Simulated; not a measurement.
# TiPt₃: density of states by element and shell

TiPt₃ in the cubic space group Pm3̄m; a = 3.897 Å. Calculated with the r²SCAN functional (a plane-wave cutoff of 500 eV and 10 × 10 × 10 k-points); the density of states was taken on 12 × 12 × 12 k-points. Zero is the Fermi level.

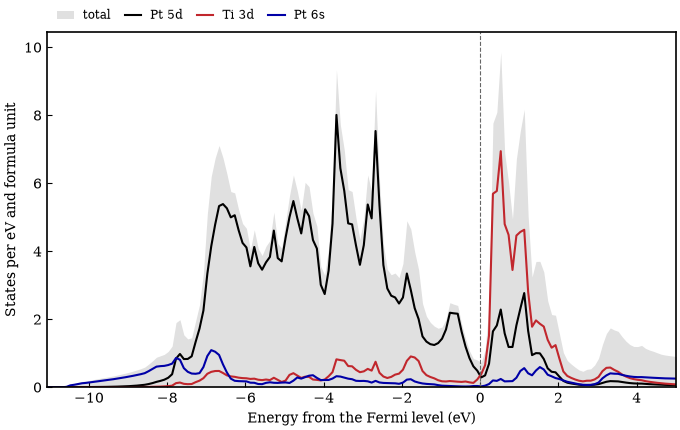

At the Fermi level lie 0.77 states per eV and formula unit, a mix of Ti 3d (49 %) and Pt 5d (41 %). The Fermi level lies at a dip of the curve, which within 1.5 eV rises to 2.5 below and 9.9 above. In the bands from −10.5 to −0.1 eV the Pt 5d states hold 8.9 electrons per atom, on average at −4.2 eV. The highest peak of filled states in the plot, at about −3.7 eV, is mostly Pt 5d (84 %).

Spin–orbit coupling is left out; with Pt it would split and shift some states.

Measured cost: 6.5 s on 4 threads of Intel Xeon Platinum 8559C (Emerald Rapids), shared host (SCF, states at listed k-points, bands and DOS, r2SCAN, TiPt3, 4 atoms, k-mesh 10×10×10, cutoff 500 eV, dense mesh 12×12×12).
